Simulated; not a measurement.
# Zr3AlN4: the cost of one run

Program: an electronic-structure code. Level of theory: DFT PBE, scalar-relativistic, plane waves, PAW. These are calculated values, not measurements.

1 further run of the same task is left out (it didn't finish).

## 1. Starting point

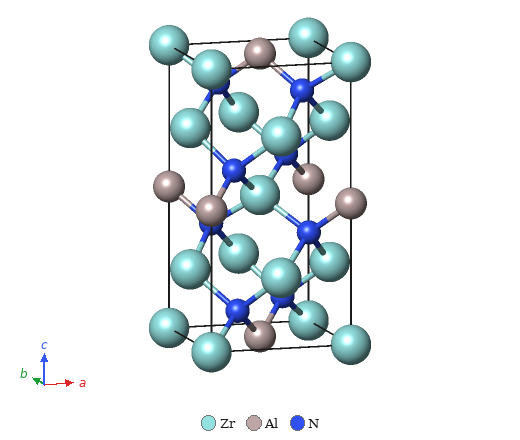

The starting structure, seen slightly off an axis (zirconium light teal, aluminium light grey, nitrogen blue). Atoms on the faces are drawn again on the opposite ones. The cell drawn here is the conventional one.

As a file:

```xyz
8
Lattice="-2.4328 2.4328 4.7916 2.4328 -2.4328 4.7916 2.4328 2.4328 -4.7916" Properties=species:S:1:pos:R:3 pbc="T T T"
Zr    0.0000    2.4328    2.3958
Zr    2.4328    0.0000    2.3958
Zr    0.0000    0.0000    0.0000
Al    0.0000    0.0000    4.7916
N    -1.1261    1.1261    3.6773
N     1.1261   -1.1261    3.6773
N     1.1261    1.1261    5.9058
N     1.3068    1.3068    1.1143
```

It is the end of an earlier relaxation with the same method, from a generated guess; it needn't be the stable form of this composition. At a tolerance of 0.05 Å it has space group I-42m (No. 121); it has 14.18 Å³/atom, an uncorrected energy of -1.21 eV/atom over the elements.

## 2. Electronic structure at the relaxed geometry

File input.yaml:

```yaml
crystal:
  lattice:
    - [-2.4328274543, 2.4328274543, 4.7915686505]
    - [2.4328274543, -2.4328274543, 4.7915686505]
    - [2.4328274543, 2.4328274543, -4.7915686505]
  atoms:
    - { symbol: Zr, position: [0.75, 0.25, 0.5] }
    - { symbol: Zr, position: [0.25, 0.75, 0.5] }
    - { symbol: Zr, position: [0.0, 0.0, 0.0] }
    - { symbol: Al, position: [0.5, 0.5, 0.0] }
    - { symbol: "N", position: [0.6151542292, 0.1522957945, 0.0] }
    - { symbol: "N", position: [0.1522957945, 0.6151542292, 0.0] }
    - { symbol: "N", position: [0.8477042055, 0.8477042055, 0.4628584347] }
    - { symbol: "N", position: [0.3848457708, 0.3848457708, 0.5371415653] }
basis:
  ecutwfc: 420
kpoints:
  mp_grid: { grid: [12, 12, 12] }
  band_path:
    path:
      - [[0.0, 0.0, 0.0], [0.0, 0.0, 0.5], [0.25, 0.25, 0.25], [0.0, 0.5, 0.0], [0.0, 0.0, 0.0], [0.5, 0.5, -0.5], [0.31444767, 0.68555233, -0.31444767]]
      - [[-0.31444767, 0.31444767, 0.31444767], [0.0, 0.0, 0.0]]
      - [[0.0, 0.0, 0.5], [-0.12889533, 0.12889533, 0.5]]
      - [[0.5, 0.5, -0.12889533], [0.5, 0.5, -0.5]]
    npoints: 14
hamiltonian:
  xc: pbe
scf:
  occupations: { method: gaussian, width: 0.1 }
  n_extra_bands: 20
output:
  forces: true
  stress: true
  eigenvalues: true
  populations: true
  dos: { projected: true, de: 0.02, nscf_kmesh: { grid: [15, 15, 15] } }
  bader: true
  write_density: true
  write_potential: true
  elf: true
  volumetric_format: npy
```

Command:

```bash
> dft run input.yaml --threads 1 --pin off --max-ram 2560MiB --backend cpu --events-out ev --progress --plain --runs-dir out
```

**Question.** How long does this run take on 1 thread of AMD EPYC 9R45 (Zen 5), shared host, and how much memory does it need?

About 2.8 min, with a peak of 1.2 GiB.
